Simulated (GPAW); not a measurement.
# Absorption coefficient of CsI

CsI in the cubic space group Pm3̄m, with a = 4.567 Å. GPAW computed the response with LDA, in the random-phase approximation with local fields, on a mesh of 16 × 16 × 16 k-points, with Lorentzian lines of 0.20 eV full width, widened afterwards by a Gaussian of 0.26 eV to dampen the ripples of the k-mesh. The curve follows from the dielectric function.

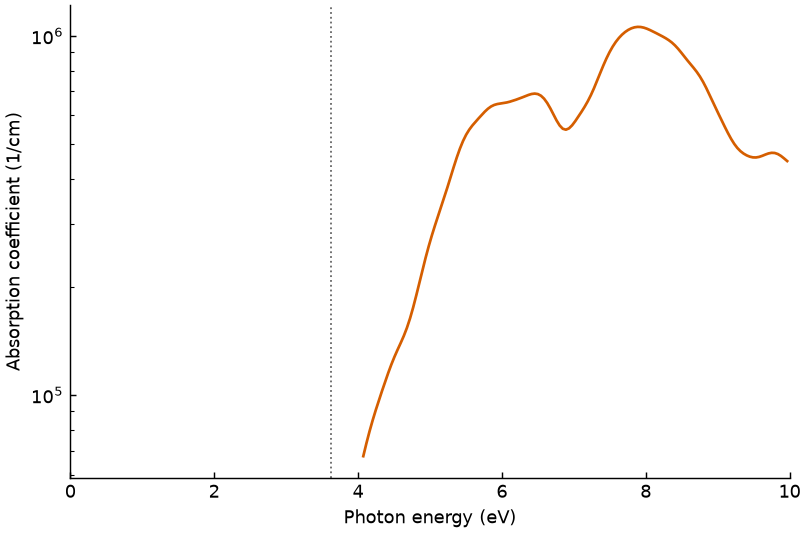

The dotted line marks the smallest vertical gap on the mesh, 3.62 eV. The absorption curve is drawn from 4.1 eV on, since nearer the gap the width of the lines shapes it. At 5.0 eV the coefficient is 270000 per cm, so the intensity falls to 1/e within 37.5 nm.

Weak waves in the curves can still stem from the k-mesh. Excitons are missing, so measured absorption is stronger near its onset. LDA as a rule gives too small a gap, so direct absorption probably starts at a higher energy in the real crystal. Spin–orbit coupling, sizeable for I, isn't included.

Wall times in the study that this comes from, which may hold more runs than are used here (GPAW, LDA, CsI, 2 atoms, cutoff 450 eV), all on 1 thread of Intel Xeon at 2.50GHz (Skylake/Cascade Lake), shared host:

| run | k-mesh | local-field cutoff | wall time |
| --- | --- | --- | --- |
| SCF | 5×5×5 | – | 15 s |
| states at fixed density | 16×16×16 | – | 17 min |
| dielectric function | 16×16×16 | 100 eV | 3.7 min |

Each time is that of one step. Some steps read the files of earlier runs, which need not all be listed here.
